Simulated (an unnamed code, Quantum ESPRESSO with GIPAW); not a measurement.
# How the field shapes the ¹⁷O line of AlPO₄

Berlinite (AlPO₄), trigonal, space group P3₂21 (No. 154). Shieldings were computed by the GIPAW method with PBEsol in Quantum ESPRESSO, after the atoms had been relaxed in the given cell. The field gradients at the nuclei come from a PBEsol calculation by the unnamed code on the same atoms. ¹⁷O has spin 5/2. Drawn is its central transition under fast spinning, to second order in the quadrupolar coupling, with 2.7 ppm of broadening; dotted lines mark the isotropic shifts.

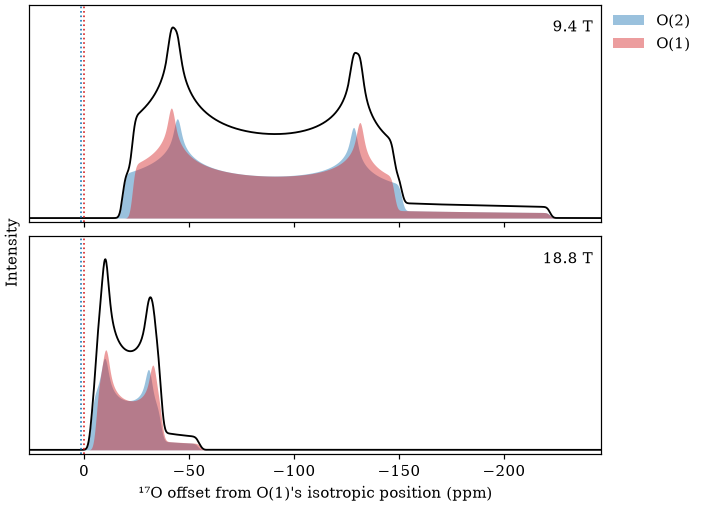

| site | neighbours | atoms in the computed cell | offset (ppm) | C_Q (MHz) | η |
| --- | --- | --- | --- | --- | --- |
| O(2) | the bridge Al–O–P (angle 140°) | 6 | 1.7 | 6.60 | 0.21 |
| O(1) | the bridge Al–O–P (angle 140°) | 6 | 0.0 | 6.59 | 0.15 |

The steps and horns of the line aren't separate sites; they belong to crystallites turned differently against the field. The second-order effect pulls the line to the right of its isotropic position, the centre of gravity of O(2) by 90.1 ppm at 9.4 T and by 22.5 ppm at 18.8 T. In ppm it falls with the square of the field, so the line also narrows by the same factor, 4.0.

Wall times in the study that this comes from, which may hold more runs than are used here (PBEsol, AlPO4, 18 atoms, k-mesh 4×4×2), on shared hosts:

| program | run | cutoff | hardware | wall time |
| --- | --- | --- | --- | --- |
| unnamed code | SCF and fields at the nuclei | 420 eV | 4 threads of Arm Neoverse V1 | 3.7 s |

Each time is that of one step. Some steps read the files of earlier runs, which need not all be listed here.

[This study's Quantum ESPRESSO runs used a patched development version (8.0dev).]
